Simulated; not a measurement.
# Al2C: from a guess to a relaxed structure

The task: take a trial cell of Al2C to zero force and stress.

Computed with an electronic-structure code (DFT PBE, scalar-relativistic, plane waves, PAW, unless a step's input says otherwise).

### Step 1. Starting point

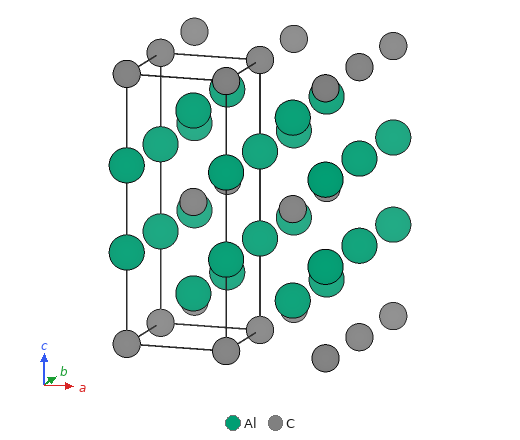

Start, viewed slightly off an axis; aluminium teal, carbon grey. 2×2×1 cells are drawn. Atoms on the faces are drawn again on the opposite ones. The cell drawn here is the conventional one.

As a file:

```
CELL_PARAMETERS angstrom
-1.55363 1.55363 4.08803
1.55363 -1.55363 4.08803
1.55363 1.55363 -4.08803
ATOMIC_POSITIONS crystal
Al 0.33867 0.33867 0.00000
Al 0.66133 0.66133 0.00000
C 0.00000 0.00000 0.00000
```

A structure generator made this guess: species swapped into a database cell of Al2Os (I4/mmm, No. 139), with C on the Os sites. Its size is a rough estimate.

### Step 2. Probe: one point on a coarse mesh

input.yaml

```yaml
crystal:
  lattice:
    - [-1.55363043, 1.55363043, 4.08803246]
    - [1.55363043, -1.55363043, 4.08803246]
    - [1.55363043, 1.55363043, -4.08803246]
  atoms:
    - { symbol: Al, position: [0.33866814, 0.33866814, 0.0] }
    - { symbol: Al, position: [0.66133186, 0.66133186, 0.0] }
    - { symbol: C, position: [0.0, 0.0, 0.0] }
basis:
  ecutwfc: 420
kpoints:
  mp_grid: { grid: [8, 8, 8] }
hamiltonian:
  xc: pbe
scf:
  occupations: { method: gaussian, width: 0.1 }
  lower_state_search: "off"
output:
  forces: true
  stress: true
  eigenvalues: true
```

Launch:

```sh
> dft run input.yaml --threads 1 --pin off --max-ram 2560MiB --backend cpu --events-out ev --progress --plain --runs-dir out
```

The program printed, shortened:

```text
Warning: RAYON_NUM_THREADS=1 ignored (pool sized by the plan → 1); use --threads N
[...]
Pseudopotentials: kind: paw
Pseudopotential: Al, paw, valence charge 3, recommended cutoff 420 eV (normal), Al.paw
Pseudopotential: C, paw, valence charge 4, recommended cutoff 420 eV (normal), C.paw
Functional definition: PBE
[...]
Crystal: 3 atoms, lattice volume = 39.470 Å³
Basis set: ecut = 420 eV, 785 PW (Γ), FFT grids on a1+a3, a2+a3, a3, exchange–correlation on 48×48×64 points (8 copies of the dense FFT grid, shifted against one another)
Bands: 9, of which v1, the nominal top of the filled ones, is band 5 counted from 1 (4 counted from 0)
Symmetry: 16 space group operations
[...]
SCF converged after 6 iterations
Free energy (F): -1322.494744 eV
[...]
E sigma→0 (E₀):  -1322.492329 eV
Entropy (-TS):   -0.004830 eV (-1.610 meV/atom)
Fermi energy:    8.153207 eV
[...]
--- Forces (eV/Å), atoms counted from 1 ---
  atom   1  Al     0.00000000     0.00000000     1.78801948
  atom   2  Al     0.00000000    -0.00000000    -1.78801948
  atom   3  C      0.00000000    -0.00000000     0.00000000
[...]
--- Stress (GPa, compression-positive) ---
       -8.660616       0.000000       0.000000
        0.000000      -8.660616       0.000000
       -0.000000       0.000000      -8.007382
  P = ⅓ Tr σ = -8.4429 GPa (-84.429 kbar)
--- Band table (eV; the first three rows and the last of 59) ---
  k-point 0: bands = ["-4.8298", "2.7776", "3.9658", "8.0635", "8.0635", "10.0191", "12.3500", "12.3500", "13.3459"]
[...]
```

It took 1.8 s on 1 thread of Intel Xeon at 2.70GHz, shared host; peak memory 0.32 GiB.

From the probe: pressure -8.4 GPa, largest force 1.79 eV/Å, gap on this mesh none (metal). A guess like this is first relaxed loosely on the coarse mesh.

### Step 3. Spin check on a coarse mesh

Edit input.yaml of step 2 so:

```diff
@@ -8,3 +8,3 @@
     - { symbol: Al, position: [0.66133186, 0.66133186, 0.0] }
-    - { symbol: C, position: [0.0, 0.0, 0.0] }
+    - { symbol: C, position: [0.0, 0.0, 0.0], spin: 1.0 }
 basis:
@@ -22 +22,4 @@
   eigenvalues: true
+  populations: true
+magnetization:
+  spin_polarized: true
```

Launch:

```sh
> dft run input.yaml --threads 1 --pin off --max-ram 2560MiB --backend cpu --events-out ev --progress --plain --runs-dir out
```

The program printed, shortened:

```text
[...]
SCF converged after 18 iterations
Magnetization: 0.0000 μB (5.0000 up, 5.0000 down)
Absolute magnetization: 0.0000 μB (∫|ρ↑−ρ↓|, with the PAW one-centre terms)
Spin contamination: 0.0000 ħ² per cell (⟨S²⟩ above its minimum at these occupations)
Per-site moments (μB) at R_I (Å): [(2.796813447513836e-8, 1.0571155519151938), (2.796813449054249e-8, 1.0571155519151938), (7.75198653075725e-9, 1.0571155519151938)]
[...]
       -0.000000       0.000000      -8.007769
  P = ⅓ Tr σ = -8.4430 GPa (-84.430 kbar)
--- Band table (eV; the first three rows and the last of 118) ---
  k-point 0 ↑: bands = ["-4.8298", "2.7776", "3.9658", "8.0635", "8.0635", "10.0190", "12.3501", "12.3501", "13.3459", "14.3492"]
[...]
--- Löwdin populations: 3 sites ---
  site symbol       q [e]    m [muB]
     0     Al      2.6378     0.0000
     1     Al      2.6378     0.0000
     2      C      4.6008     0.0000
  spilling = 0.012355 (of n_electrons = 10.000000)
```

Wall time 7.1 s (1 thread of Intel Xeon at 2.70GHz, shared host); peak memory 0.34 GiB.

Site by site:

| atom | Löwdin electrons |
| --- | --- |
| Al1 | 2.64 |
| Al2 | 2.64 |
| C3 | 4.60 |

The same cell is solved with trial moments on C. The largest site moment that stays is 0.00 μB and the cell's total 0.00 μB. The workflow keeps spin only above 0.25 μB on a site, so the next run goes without spin.

### Step 4. Rough relaxation on the coarse mesh

Edit input.yaml of step 3 so:

```diff
@@ -8,3 +8,3 @@
     - { symbol: Al, position: [0.66133186, 0.66133186, 0.0] }
-    - { symbol: C, position: [0.0, 0.0, 0.0], spin: 1.0 }
+    - { symbol: C, position: [0.0, 0.0, 0.0] }
 basis:
@@ -22,4 +22,6 @@
   eigenvalues: true
-  populations: true
-magnetization:
-  spin_polarized: true
+relax:
+  adjacent_minimum: "off"
+  f_tol: 0.04
+  max_steps: 70
+  cell: { stress_tol: 0.4 }
```

Launch:

```sh
> dft run input.yaml --threads 1 --pin off --max-ram 2560MiB --backend cpu --events-out ev --progress --plain --runs-dir out
```

The program printed:

```text
Warning: RAYON_NUM_THREADS=1 ignored (pool sized by the plan → 1); use --threads N
basis.fft_grid_basis auto: the FFT boxes are laid along the combinations [[1, 0, 1], [0, 1, 1], [0, 0, 1]] of the cell's own vectors, 3.107, 3.107 and 4.641 Å long. The dense box has 24×24×32 points. Along the cell's own vectors, as sized, it would have 32×32×32, 1.78 times as many. Of the 16 symmetry operations that the crystal satisfies within crystal.symmetry.tolerance (time reversal apart; of a slab, those that keep its plane) the dense box along the cell's own vectors carries 16, and the one as laid loses 12 of those. basis.fft_grid_basis: typed keeps the cell's own vectors: state it where this run's energies or levels are differenced outside the engine with another run's, or held beside a run that keeps those vectors.
Engine: dft, x86_64-unknown-linux-gnu
[... 4 set-up lines as earlier in the session ...]
  parameter kappa = 0.804
  parameter beta = 0.06672455060314922
  exchange = pbe_x(kappa = kappa, mu = beta*pi^2/3)
  correlation = pbe_c(beta = beta)
Crystal: 3 atoms, lattice volume = 39.470 Å³
Basis set: ecut = 420 eV, 785 PW (Γ), FFT grids on a1+a3, a2+a3, a3, exchange–correlation on 48×48×64 points (8 copies of the dense FFT grid, shifted against one another)
Bands: 9, of which v1, the nominal top of the filled ones, is band 5 counted from 1 (4 counted from 0)
[... 1 set-up line as earlier in the session ...]
Space group: I4/mmm (ITA 139), of the structure as read, at distance tolerance 3.4e-5 Å
k-points: 59 of 512
Non-local potential: Al, projectors of the file, l = 0: 2, l = 1: 2, l = 2: 1
Non-local potential: C, projectors of the file, l = 0: 2, l = 1: 2, l = 2: 1
PAW form: soft (Blöchl's): semilocal exchange-correlation on the pseudo side does not see the compensation charge
PAW one-centre angular grid: Al, 110 points (default); XC on 64 Gauss nodes
PAW one-centre angular grid: C, 110 points (default); XC on 64 Gauss nodes
Initial density: superposition of atomic densities (neutral atoms: chi_scale 0, normalization atom), corrected by the library's trained network
Initial wavefunctions: pseudopotential atomic-orbital guess
Functional: x = pbe(κ = 0.804, μ = 0.2195149727645171), c = pbe(β = 0.06672455060314922)
SCF iter   1: F=—  HF=-1322.495021 eV  |F-HF|=—  |Δ(HF+E_count)|=         —  Δρ=2.06e-3  dr2=1.84e-3  ethr=1.77e-3  ⟨swp⟩=5.3  Hψ=3790  notcnv=0
preconditioner: auto → Kerker (q_TF=auto, 2.170 Å⁻¹)  [metal: Δε(μ)=0.115 eV  Ē_g=8.550 eV  σ=0.100 eV  W_gap=0.45  n_scr=10 (ndim 8)  ℏωp=18.7 eV  f_vac=0.000  D(μ)=0.97/eV (n_scr^D=2)]
SCF iter   2: F=—  HF=-1322.494820 eV  |F-HF|=—  |Δ(HF+E_count)|=   2.01e-4  Δρ=1.20e-3  dr2=6.39e-4  ethr=1.84e-5  ⟨swp⟩=1.1  Hψ=1017  notcnv=0
SCF iter   3: F=—  HF=-1322.494731 eV  |F-HF|=—  |Δ(HF+E_count)|=   8.92e-5  Δρ=1.36e-4  dr2=1.13e-5  ethr=6.39e-6  ⟨swp⟩=2.1  Hψ=783  notcnv=0
SCF iter   4: F=—  HF=-1322.494746 eV  |F-HF|=—  |Δ(HF+E_count)|=   1.53e-5  Δρ=1.28e-4  dr2=1.07e-5  ethr=1.13e-7  ⟨swp⟩=2.3  Hψ=762  notcnv=0
SCF iter   5: F=—  HF=-1322.494744 eV  |F-HF|=—  |Δ(HF+E_count)|=   1.92e-6  Δρ=4.14e-5  dr2=1.03e-6  ethr=1.07e-7  ⟨swp⟩=1.2  Hψ=560  notcnv=0
SCF iter   6: F=-1322.494744 eV  HF=-1322.494744 eV  |F-HF|=7.13e-9  |Δ(HF+E_count)|=   1.76e-7  Δρ=4.95e-6  dr2=1.24e-8  ethr=1.00e-9  ⟨swp⟩=3.3  Hψ=2045  notcnv=0
SCF 1 converged in 6 iterations: F = -1322.494744 eV  dr2 = 1.24e-8
relax step   1: F+E_penalty+E_count = -1322.49474407 eV  Δ(F+E_penalty+E_count) = +0.000e0 eV  max|allowed force component| = 1.788e0 eV/Å  Δτ_max = 0.0000 Å  P = -8.443 GPa  Ω = 39.470 Å³  (6 SCF iters, dr2 threshold 1.00e-7 eV, accepted)
Crystal: 3 atoms, lattice volume = 35.886 Å³
Basis set: ecut = 420 eV, 689 PW (Γ), FFT grids on a1+a3, a2+a3, a3, exchange–correlation on 48×48×64 points (8 copies of the dense FFT grid, shifted against one another)
Initial density: handed on by an earlier stage of this run
Initial wavefunctions: those handed on with the density
SCF iter   1: F=—  HF=-1323.049432 eV  |F-HF|=—  |Δ(HF+E_count)|=         —  Δρ=2.26e-2  dr2=3.98e-1  ethr=3.10e-3  ⟨swp⟩=4.7  Hψ=3551  notcnv=0
preconditioner: auto → none  [metal: Δε(μ)=0.080 eV  Ē_g=9.389 eV  σ=0.100 eV  W_gap=0.41  n_scr=2 (ndim 8)  ℏωp=19.6 eV  f_vac=0.000  D(μ)=0.94/eV (n_scr^D=2)]
SCF iter   2: F=—  HF=-1322.973089 eV  |F-HF|=—  |Δ(HF+E_count)|=   7.63e-2  Δρ=4.16e-3  dr2=9.21e-3  ethr=3.10e-3  ⟨swp⟩=1.9  Hψ=1092  notcnv=0  defer=6
SCF iter   3: F=—  HF=-1322.970291 eV  |F-HF|=—  |Δ(HF+E_count)|=   2.80e-3  Δρ=2.07e-3  dr2=2.27e-3  ethr=9.21e-5  ⟨swp⟩=2.1  Hψ=784  notcnv=0  defer=11
SCF iter   4: F=—  HF=-1322.969849 eV  |F-HF|=—  |Δ(HF+E_count)|=   4.43e-4  Δρ=4.37e-4  dr2=5.04e-5  ethr=2.27e-5  ⟨swp⟩=2.0  Hψ=719  notcnv=0  defer=11
SCF iter   5: F=—  HF=-1322.969862 eV  |F-HF|=—  |Δ(HF+E_count)|=   1.30e-5  Δρ=6.58e-5  dr2=4.01e-6  ethr=5.04e-7  ⟨swp⟩=2.2  Hψ=769  notcnv=0  defer=11
SCF iter   6: F=-1322.969861 eV  HF=-1322.969861 eV  |F-HF|=6.16e-9  |Δ(HF+E_count)|=   6.82e-7  Δρ=6.19e-6  dr2=4.12e-9  ethr=3.00e-9  ⟨swp⟩=3.8  Hψ=2104  notcnv=0
SCF 2 converged in 6 iterations: F = -1322.969861 eV  dr2 = 4.12e-9
relax step   2: F+E_penalty+E_count = -1322.96986098 eV  Δ(F+E_penalty+E_count) = -4.751e-1 eV  max|allowed force component| = 5.613e-1 eV/Å  Δτ_max = 0.1150 Å  P = -0.723 GPa  Ω = 35.886 Å³  energy of the carried Pulay correction = +4.136e-3 eV  (6 SCF iters, dr2 threshold 3.00e-7 eV, accepted)
Crystal: 3 atoms, lattice volume = 34.635 Å³
Basis set: ecut = 420 eV, 691 PW (Γ), FFT grids on a1+a3, a2+a3, a3, exchange–correlation on 48×48×64 points (8 copies of the dense FFT grid, shifted against one another)
iter 1 solved again at ethr=2.46e-3 eV; its pass at ethr=3.10e-3 eV (dr2=2.46e-1 eV) is discarded
SCF iter   1: F=—  HF=-1323.287458 eV  |F-HF|=—  |Δ(HF+E_count)|=         —  Δρ=1.91e-2  dr2=2.47e-1  ethr=2.46e-3  ⟨swp⟩=1.0  Hψ=4612  notcnv=0
preconditioner: auto → none  [metal: Δε(μ)=0.017 eV  Ē_g=9.801 eV  σ=0.100 eV  W_gap=0.09  n_scr=2 (ndim 8)  ℏωp=20.0 eV  f_vac=0.000  D(μ)=0.62/eV (n_scr^D=2)]
SCF iter   2: F=—  HF=-1323.232103 eV  |F-HF|=—  |Δ(HF+E_count)|=   5.54e-2  Δρ=4.79e-3  dr2=1.10e-2  ethr=2.46e-3  ⟨swp⟩=2.7  Hψ=862  notcnv=0
SCF iter   3: F=—  HF=-1323.229705 eV  |F-HF|=—  |Δ(HF+E_count)|=   2.40e-3  Δρ=9.92e-4  dr2=3.81e-4  ethr=1.10e-4  ⟨swp⟩=1.4  Hψ=924  notcnv=0
SCF iter   4: F=—  HF=-1323.229668 eV  |F-HF|=—  |Δ(HF+E_count)|=   3.63e-5  Δρ=3.34e-4  dr2=2.14e-5  ethr=3.81e-6  ⟨swp⟩=2.1  Hψ=748  notcnv=0
SCF iter   5: F=—  HF=-1323.229658 eV  |F-HF|=—  |Δ(HF+E_count)|=   1.06e-5  Δρ=3.04e-5  dr2=5.34e-7  ethr=2.14e-7  ⟨swp⟩=2.1  Hψ=806  notcnv=0
SCF iter   6: F=-1323.229658 eV  HF=-1323.229658 eV  |F-HF|=1.23e-8  |Δ(HF+E_count)|=   9.20e-8  Δρ=4.52e-6  dr2=1.73e-8  ethr=3.00e-9  ⟨swp⟩=5.2  Hψ=2602  notcnv=0
SCF 3 converged in 6 iterations: F = -1323.229658 eV  dr2 = 1.73e-8
relax step   3: F+E_penalty+E_count = -1323.22965758 eV  Δ(F+E_penalty+E_count) = -2.598e-1 eV  max|allowed force component| = 4.908e-1 eV/Å  Δτ_max = 0.0899 Å  P = +4.252 GPa  Ω = 34.635 Å³  energy of the carried Pulay correction = +5.673e-3 eV  (6 SCF iters, dr2 threshold 3.00e-7 eV, accepted)
[... from here on, the SCF cycles and remarks between the steps are left out ...]
relax step   4: F+E_penalty+E_count = -1323.39048230 eV  Δ(F+E_penalty+E_count) = -1.608e-1 eV  max|allowed force component| = 3.686e-1 eV/Å  Δτ_max = 0.0153 Å  P = +3.712 GPa  Ω = 34.766 Å³  energy of the carried Pulay correction = +5.510e-3 eV  (6 SCF iters, dr2 threshold 3.00e-7 eV, accepted)
relax step   5: F+E_penalty+E_count = -1323.51533498 eV  Δ(F+E_penalty+E_count) = -1.249e-1 eV  max|allowed force component| = 3.015e-1 eV/Å  Δτ_max = 0.0000 Å  P = +1.895 GPa  Ω = 35.058 Å³  energy of the carried Pulay correction = +5.147e-3 eV  (7 SCF iters, dr2 threshold 3.00e-7 eV, accepted)
relax step   6: F+E_penalty+E_count = -1323.53982872 eV  Δ(F+E_penalty+E_count) = -2.449e-2 eV  max|allowed force component| = 1.267e-1 eV/Å  Δτ_max = 0.0302 Å  P = -0.390 GPa  Ω = 35.295 Å³  energy of the carried Pulay correction = +4.856e-3 eV  (6 SCF iters, dr2 threshold 3.00e-7 eV, accepted)
relax step   7: F+E_penalty+E_count = -1323.55117215 eV  Δ(F+E_penalty+E_count) = -1.134e-2 eV  max|allowed force component| = 1.802e-2 eV/Å  Δτ_max = 0.0058 Å  P = +0.001 GPa  Ω = 35.239 Å³  energy of the carried Pulay correction = +4.925e-3 eV  (6 SCF iters, dr2 threshold 3.00e-7 eV, accepted)
relax step   8: F+E_penalty+E_count = -1323.55185606 eV  Δ(F+E_penalty+E_count) = -6.839e-4 eV  max|allowed force component| = 1.815e-2 eV/Å  Δτ_max = 0.0002 Å  P = +0.104 GPa  Ω = 35.211 Å³  energy of the carried Pulay correction = +4.959e-3 eV  (6 SCF iters, dr2 threshold 3.00e-7 eV, accepted)
relax step   9: F+E_penalty+E_count = -1323.56702950 eV  Δ(F+E_penalty+E_count) = -1.517e-2 eV  max|allowed force component| = 1.150e-2 eV/Å  Δτ_max = 0.0000 Å  P = +0.435 GPa  Ω = 35.211 Å³  stress off target by 1.28e0 GPa  SCF on the basis re-selected at this cell (its energy is not comparable with the rows above)  (6 SCF iters)
relax step  10: F+E_penalty+E_count = -1323.56733889 eV  Δ(F+E_penalty+E_count) = -3.094e-4 eV  max|allowed force component| = 5.016e-3 eV/Å  Δτ_max = 0.0007 Å  P = +0.019 GPa  Ω = 35.333 Å³  energy of the carried Pulay correction = -1.471e-4 eV  (6 SCF iters, dr2 threshold 3.00e-7 eV, accepted)
iter 1 solved again at ethr=1.52e-8 eV; its pass at ethr=3.10e-3 eV (dr2=1.52e-6 eV) is discarded
SCF iter   1: F=—  HF=-1323.567518 eV  |F-HF|=—  |Δ(HF+E_count)|=         —  Δρ=1.33e-5  dr2=1.13e-8  ethr=1.52e-8  ⟨swp⟩=3.0  Hψ=5285  notcnv=0
preconditioner: auto → none  [metal: Δε(μ)=0.093 eV  Ē_g=9.713 eV  σ=0.100 eV  W_gap=0.46  n_scr=2 (ndim 8)  ℏωp=19.8 eV  f_vac=0.000  D(μ)=1.21/eV (n_scr^D=10)]
SCF iter   2: F=—  HF=-1323.567493 eV  |F-HF|=—  |Δ(HF+E_count)|=   2.43e-5  Δρ=6.61e-6  dr2=2.68e-9  ethr=1.13e-10  ⟨swp⟩=2.0  Hψ=818  notcnv=0
iter 3 did not close the SCF: its close was put off for the readings that it lacked (scf_convergence_deferred on its scf_iter line)
SCF iter   3: F=-1323.567493 eV  HF=-1323.567493 eV  |F-HF|=9.14e-10  |Δ(HF+E_count)|=   7.71e-9  Δρ=2.60e-6  dr2=7.77e-10  ethr=2.68e-11  ⟨swp⟩=2.7  Hψ=826  notcnv=0
iter 4 did not close the SCF: its close was put off for the readings that it lacked (scf_convergence_deferred on its scf_iter line)
SCF iter   4: F=-1323.567493 eV  HF=-1323.567493 eV  |F-HF|=1.98e-11  |Δ(HF+E_count)|=   1.30e-9  Δρ=3.34e-7  dr2=9.42e-12  ethr=7.77e-12  ⟨swp⟩=2.2  Hψ=822  notcnv=0
iter 5 did not close the SCF: its close was put off for the readings that it lacked (scf_convergence_deferred on its scf_iter line)
SCF iter   5: F=-1323.567493 eV  HF=-1323.567493 eV  |F-HF|=1.14e-12  |Δ(HF+E_count)|=  2.02e-11  Δρ=5.82e-8  dr2=5.45e-13  ethr=1.00e-12  ⟨swp⟩=1.0  Hψ=531  notcnv=0
iter 6 did not close the SCF: its close was put off for the readings that it lacked (scf_convergence_deferred on its scf_iter line)
SCF iter   6: F=-1323.567493 eV  HF=-1323.567493 eV  |F-HF|=4.55e-13  |Δ(HF+E_count)|=  9.09e-13  Δρ=7.97e-9  dr2=5.45e-15  ethr=1.00e-12  ⟨swp⟩=1.0  Hψ=531  notcnv=0
SCF iter   7: F=-1323.567493 eV  HF=-1323.567493 eV  |F-HF|=2.27e-13  |Δ(HF+E_count)|=  2.27e-13  Δρ=1.18e-9  dr2=3.28e-16  ethr=1.00e-12  ⟨swp⟩=1.0  Hψ=1298  notcnv=0
SCF 11 converged in 7 iterations: F = -1323.567493 eV  dr2 = 3.28e-16
relax step  11: F+E_penalty+E_count = -1323.56749332 eV  Δ(F+E_penalty+E_count) = -1.544e-4 eV  max|allowed force component| = 5.119e-3 eV/Å  Δτ_max = 0.0000 Å  P = +0.025 GPa  Ω = 35.333 Å³  stress off target by 2.68e-2 GPa  SCF on the basis re-selected at this cell (its energy is not comparable with the rows above)  (7 SCF iters)
basis re-selected at this cell: Δ(F+E_penalty+E_count) = -1.544e-4 eV, ΔP = +0.007 GPa vs the last step (what re-selecting the basis moved, of the pressure what is left beyond the Pulay correction that the steps carried, after the strain that the cell walked since its last selection, with what the two solves' SCF thresholds leave and, on support functions, any second-order correction that the steps lacked; it is no measure of the basis error at this ecutwfc). This SCF's stress stands 2.68e-2 GPa from its target on what of the cell is left free (relax.cell.stress_tol is 4.00e-1 GPa) and its largest allowed force component is 5.12e-3 eV/Å (relax.f_tol is 4.00e-2 eV/Å): within both
SCF converged after 7 iterations
Free energy (F): -1323.567493 eV
Harris-Foulkes:  -1323.567493 eV  (|F-HF|=2.27e-13)
Internal energy: -1323.561440 eV  (E = F + TS)
E sigma→0 (E₀):  -1323.564467 eV
Entropy (-TS):   -0.006053 eV (-2.018 meV/atom)
Fermi energy:    9.568869 eV
--- Per-component energies (eV) ---
  E_band       = 39.980338
  E_kinetic    = 133.259453
  E_local      = -90.143559  (includes V_loc(G=0)·N_el)
  E_nonlocal   = 47.270758
  E_hartree    = 40.307159
  E_xc         = -128.233431
  E_vxc        = -118.470691  (∫ρ·V_xc dr)
  E_paw        = -1032.774716  (= ΣΔE_a)
  E_vpaw       = -12.549941  (= ΣTr[D̂ρ^β])
  E_aug_tail   = 0.000002  (compensation charges beyond the density's cutoff)
  E_ewald      = -293.247105
  E_smearing   = -0.006053  (= −TS)
  E_closure    = 0.000000  (closes the sum)
  Σ components = -1323.567493   (vs F -1323.567493, Δ=0.00e0)
--- Forces (eV/Å), atoms counted from 1 ---
  atom   1  Al     0.00000000     0.00000000    -0.00511895
  atom   2  Al     0.00000000     0.00000000     0.00511895
  atom   3  C      0.00000000     0.00000000     0.00000000
  max |Σ_I F_I| component: 3.82e-17 eV/Å
--- Stress (GPa, compression-positive) ---
        0.026847       0.000000       0.000000
        0.000000       0.026847       0.000000
        0.000000       0.000000       0.022534
  P = ⅓ Tr σ = 0.0254 GPa (0.254 kbar)
--- Band table (eV; the first three rows and the last of 59) ---
  k-point 0: bands = ["-5.0416", "2.2631", "2.3459", "9.9367", "9.9367", "14.9039", "15.7117", "17.1000", "17.2485"]
  k-point 1: bands = ["-4.4966", "2.8205", "2.8983", "8.3928", "8.4727", "13.7108", "14.6064", "16.6384", "17.0710"]
  k-point 2: bands = ["-2.9140", "4.3773", "4.4541", "6.2728", "6.4216", "10.8714", "12.3141", "15.6800", "16.3050"]
  k-point 58: bands = ["-4.6699", "-0.7766", "7.8309", "9.8878", "9.8878", "10.5173", "14.8919", "15.6668", "19.4320"]
--- Relaxed structure (9 steps of the walk, 9 accepted, 2 SCFs on fresh bases) ---
  F+E_penalty+E_count = -1323.56749332 eV   max|allowed force component| = 5.119e-3 eV/Å   (the final SCF, on the basis selected at the relaxed cell)
  cell:  # Å, volume = 35.3326 Å³
    - [-1.3537468608227567, 1.3537468608227567, 4.819924232269628]
    - [1.3537468608227567, -1.3537468608227567, 4.819924232269628]
    - [1.3537468608227567, 1.3537468608227567, -4.819924232269628]
  atoms:
    - { symbol: Al, position: [0.362724253517553, 0.362724253517553, 1.4170524702735742e-34] }
    - { symbol: Al, position: [0.6372757464824469, 0.6372757464824469, 1.2184753130924612e-34] }
    - { symbol: C, position: [-7.094466200492753e-19, -7.094466200492755e-19, -1.6480003089737704e-34] }
```

Run time: 23 s. Hardware: 1 thread of Intel Xeon at 2.70GHz, shared host; peak memory 0.34 GiB.

The steps of the relaxation:

```csv
step,E - E(step 1) (eV/cell),largest force component (eV/Å),pressure (GPa),volume (Å³)
1,0.0000,1.7880,-8.44,39.47
2,-0.4751,0.5613,-0.72,35.89
3,-0.7349,0.4908,4.25,34.64
4,-0.8957,0.3686,3.71,34.77
5,-1.0206,0.3015,1.89,35.06
6,-1.0451,0.1267,-0.39,35.29
7,-1.0564,0.0180,0.00,35.24
8,-1.0571,0.0181,0.10,35.21
9,-1.0723,0.0115,0.44,35.21
10,-1.0726,0.0050,0.02,35.33
11,-1.0727,0.0051,0.03,35.33
```

Step 1 is the start. Steps 9, 11 each repeat the geometry before them on a plane-wave basis chosen anew, so the energy can jump there without any move.

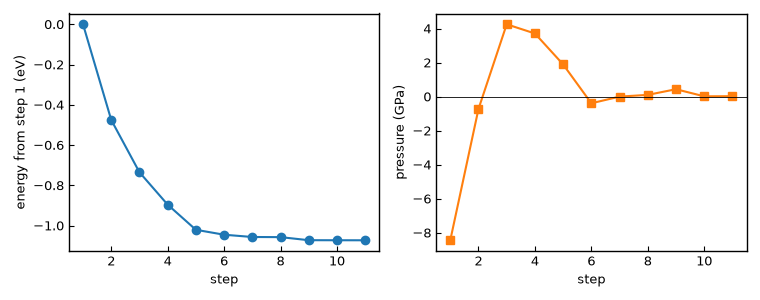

Energy and pressure along the relaxation.

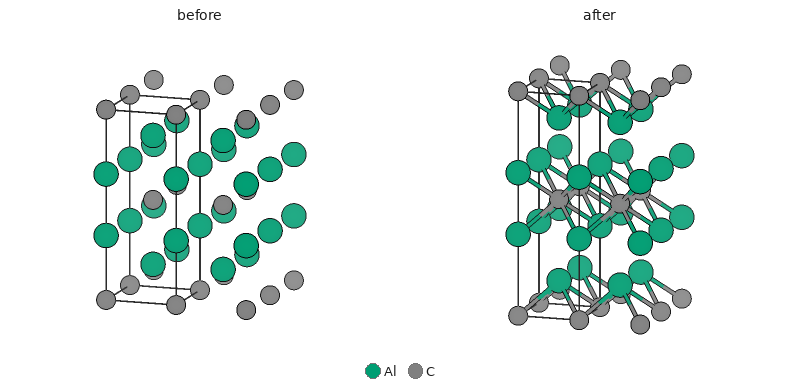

The structure before (left) and after (right) the relaxation, drawn at the same scale.

Lengths and angles in the start's conventional setting:

|  | before | after | change |
| --- | --- | --- | --- |
| a (Å) | 3.107 | 2.707 | -12.9 % |
| b (Å) | 3.107 | 2.707 | -12.9 % |
| c (Å) | 8.176 | 9.640 | +17.9 % |
| volume (Å³/atom) | 13.16 | 11.78 | -10.5 % |
| shortest distance (Å) | 2.563 | 2.327 | -9.2 % |
| space group (0.01 Å) | I4/mmm | I4/mmm | same |

The run keeps the 16 symmetry operations of the start, so it could not have lowered the symmetry.

(Continued in part 2 of 2.)
